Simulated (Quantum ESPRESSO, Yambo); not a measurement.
# AlP (F-43m): Bethe-Salpeter spectra with Yambo, part 4 of 4

Wanted: excitons and ε₂ of AlP (F-43m).

Quantum ESPRESSO 7.5 and Yambo 5.3.0; PBE and many-body steps on it, plane waves. Known limits of the many-body steps: not at the basis limit; bindings not settled in the k mesh.

So far. Step 17 (k mesh (12×12×12)): The lowest state lies at 4.026 eV, 0.117 eV under the direct gap. Step 18 (Empty states on the mesh, 16×16×16 mesh, 47 bands): On this mesh the gap is 1.588 eV.

**20. k mesh (16×16×16)**

This step: Bethe-Salpeter equation on PBE with a scissors shift, plane waves, norm-conserving pseudopotentials.

Input file bse15.in:

```
optics
bss
bse
em1s
dipoles
rim_cut
RandQpts= 1000000
RandGvec= 1 RL
Chimod= "HARTREE"
BSKmod= "SEX"
BSEmod= "resonant"
BSSmod= "h"
BSENGexx= 30 Ry
BSENGBlk= 4 Ry
% BSEQptR
 1 | 1 |
%
% BSEBands
 3 | 6 |
%
% BEnRange
 0 | 7 | eV
%
% BDmRange
 0.1 | 0.1 | eV
%
BEnSteps= 141
% BLongDir
 1 | 0 | 0 |
%
% BndsRnXs
 1 | 47 |
%
NGsBlkXs= 4 Ry
% LongDrXs
 1 | 1 | 1 |
%
% KfnQP_E
 0.92 | 1.0 | 1.0 |
%
BSHayTrs= -0.02
```

On the command line:

```console
> OMP_NUM_THREADS=1 mpirun -n 4 yambo -F bse15.in -J bse15 -C bse15 > bse15.log
```

Log:

```text
 Yambo, version 5.3.0

 [02] CORE Variables Setup
 =========================

  [... cell, symmetries and grids as in the set-up ...]

  [02.05] Energies & Occupations
  ==============================

  [X] === General ===
  [X] Electronic Temperature                        :  0.000000  0.000000 [eV K]
  [X] Bosonic    Temperature                        :  0.000000  0.000000 [eV K]
  [X] Finite Temperature mode                       : no
  [X] El. density                                   :  0.19520E+24 [cm-3]
[...]
[08.01.06] BSE solver(s) @q1
   ============================

   [08.01.07] Haydock Solver in the optics basis @q1 using the hermitian scheme
   ============================================================================

   Accuracy (requested)      : -0.020000 [o/o]

   [WARNING] [EPS_extend] Possible inaccuracy in the EPS prolungation

   [WARNING] [EPS_extend] Possible inaccuracy in the EPS prolungation

   [WARNING] [EPS_extend] Possible inaccuracy in the EPS prolungation

   [WARNING] [EPS_extend] Possible inaccuracy in the EPS prolungation

   [WARNING] [EPS_extend] Possible inaccuracy in the EPS prolungation
   Iterations                :   53

 [11] Game Over & Game summary
```

Numbers from this step:

| Quantity | Value |
| --- | --- |
| transitions in the window | 16384 |
| direct gap of the transition levels | 4.143 eV |

The window of bands is narrower than in the first exciton run, so this row is not like for like with it.

The program warns that the window of bands cuts a degenerate level, which breaks the symmetry of states and spectrum.

**21. The runs together**

| run | mesh | transitions | broadening (eV) | direct gap (eV) | lowest state (eV) | binding (eV) | mesh cell's term (eV) | tallest peak (eV) | height |
| --- | --- | --- | --- | --- | --- | --- | --- | --- | --- |
| excitons | 8×8×8 | 6144 | 0.1 | 4.143 | 3.970 | 0.173 | 0.191 | 4.90 | 39.0 |
| triplet (no exchange term) | 8×8×8 | 3072 | 0.1 | 4.143 | 3.965 | 0.178 | 0.191 | - | - |
| beyond Tamm-Dancoff | 8×8×8 | 2048 | 0.1 | 4.143 | 3.972 | 0.171 | 0.191 | 4.95 | 35.5 |
| finite momentum (q 2) | 8×8×8 | 3072 | 0.1 | - | 4.085 | - | - | 5.20 | 29.3 |
| finite momentum (q 3) | 8×8×8 | 3072 | 0.1 | - | 3.732 | - | - | 5.90 | 12.0 |
| RPA with local fields (no direct term) | 8×8×8 | 6144 | 0.1 | 4.143 | - | - | - | 5.35 | 32.5 |
| k mesh (10×10×10) | 10×10×10 | 9000 | 0.1 | 4.143 | - | - | - | 4.80 | 41.4 |
| k mesh (12×12×12) | 12×12×12 | 6912 | 0.1 | 4.143 | 4.026 | 0.117 | 0.130 | 4.70 | 36.8 |
| k mesh (16×16×16) | 16×16×16 | 16384 | 0.1 | 4.143 | - | - | - | 4.50 | 37.6 |

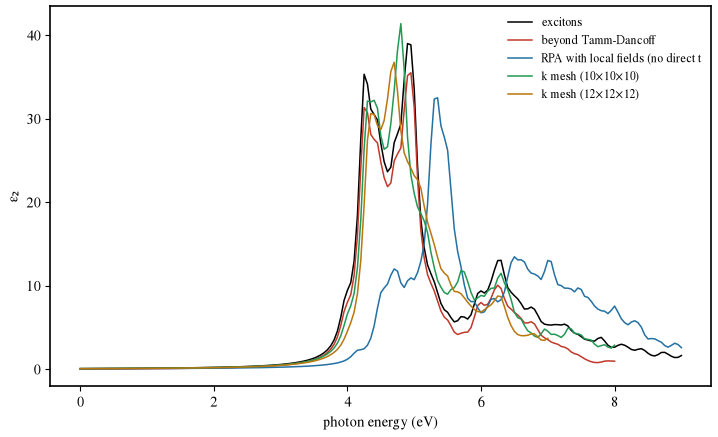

The spectra of the runs.

**22. What came out**

| Quantity | Value |
| --- | --- |
| excitons | lowest state 3.970 eV (not settled in the k mesh) |
| triplet (no exchange term) | lowest state 3.965 eV (not settled in the k mesh) |
| beyond Tamm-Dancoff | lowest state 3.972 eV (not settled in the k mesh) |
| finite momentum (q 2) | lowest state 4.085 eV (not settled in the k mesh) |
| finite momentum (q 3) | lowest state 3.732 eV (not settled in the k mesh) |
| RPA with local fields (no direct term) | tallest peak 5.3 eV |
| k mesh (10×10×10) | tallest peak 4.8 eV |
| k mesh (12×12×12) | lowest state 4.026 eV (not settled in the k mesh) |
| k mesh (16×16×16) | tallest peak 4.5 eV |

What this shows: On the 8×8×8 mesh the lowest exciton lies at 3.970 eV, 0.173 eV below the direct gap; one cell of the mesh carries a screened Coulomb term of 0.19 eV, so this binding is not shown settled. Triplet (no exchange term), against «excitons (8×8×8)»: the lowest state stays within 0.01 eV (keys changed: BSEBands, BSENGexx, BEnSteps, BEnRange and the band window). Triplets are dark. Beyond Tamm-Dancoff, against «excitons (8×8×8)»: the lowest state stays within 0.01 eV (keys changed: BSEBands, BSEmod, BEnSteps, BEnRange and the band window). Finite momentum (q 2), against «excitons (8×8×8)»: the lowest state moves by +0.115 eV (keys changed: BSEBands, BSEQptR, BEnSteps, BEnRange and the band window). Finite momentum (q 3), against «excitons (8×8×8)»: the lowest state moves by −0.238 eV (keys changed: BSEBands, BSEQptR, BEnSteps, BEnRange and the band window). RPA with local fields (no direct term), against «excitons (8×8×8)»: the tallest peak goes from 4.90 eV to 5.35 eV (keys changed: BSKmod, BSSmod and BSHayTrs). k mesh (10×10×10), against «excitons (8×8×8)»: the tallest peak goes from 4.90 eV to 4.80 eV (keys changed: BndsRnXs, NGsBlkXs, BSEBands, BSENGBlk, BSSmod, BSHayTrs, BEnSteps, BEnRange, the mesh and the band window). k mesh (12×12×12), against «k mesh (10×10×10)»: the tallest peak goes from 4.80 eV to 4.70 eV (keys changed: BSEBands, BSSmod, BSHayTrs, BEnSteps, BEnRange, the mesh and the band window). k mesh (16×16×16), against «k mesh (12×12×12)»: the tallest peak goes from 4.70 eV to 4.50 eV (keys changed: BSSmod, BSHayTrs and the mesh). A rigid shift treats all transitions alike. In the G0W0 table the openings from the upper filled bands to the empty bands at the same k run from +0.92 to +1.06 eV (median +0.98), where the shift is +0.92 eV, so peaks stand off by such differences. Lines within a few meV of each other can be one level split by numerical noise, or distinct levels. Screening is static and electronic alone, and only transitions inside the band window count.

[Paths, hosts, dates, memory and timing lines, banners, echoed tables and standing remarks are left out of the program output.]

[Logs are printed without paths, hosts, clocks, repeated set-up lines and the standing remarks that a program may print on its own settings, such as how far it seeks lower states.]

[Runs of the session that timed out or met a known fault of the program may be left out.]

[Hosts, paths, dates, database ids (printed as entryN), source tags and the programs' standing remarks are cut or masked in the printed files.]
